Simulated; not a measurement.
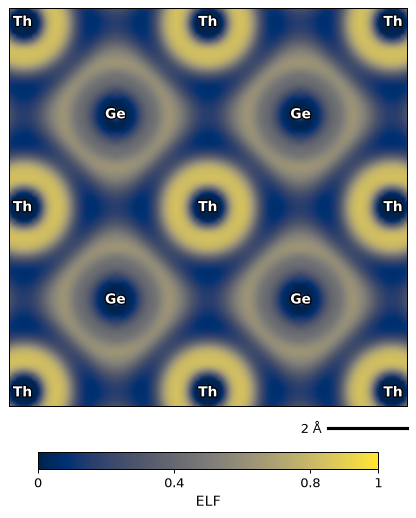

*ThGe. Electron localisation function on the (001) plane of the conventional cell.*

Space group I4/mmm; computed pressure about −5 GPa in this cell.

Computed with DFT PBE, scalar-relativistic, plane waves, PAW.

In a PAW calculation such maps are meaningful between the atoms, not at the nuclei.

Describe what can be read from this map.

- The plane passes through Th and Ge nuclei.
- Th–Ge (3.29 Å): the ELF peaks at about 0.60 in the valence shell of Ge, 1.3 Å from its nucleus, and drops to about 0.25 between the two atoms: no shared electron pair shows on this line.
- The features right at Th lie inside the PAW spheres, where the map follows smoothed inner orbitals and isn't to be read closely.

Time and hardware: the PBE single point behind this (2 atoms in its input) took 9.1 s on 2 threads of Arm Neoverse V1, with a peak memory of 0.52 GiB. The host was shared, and the program was a development build.
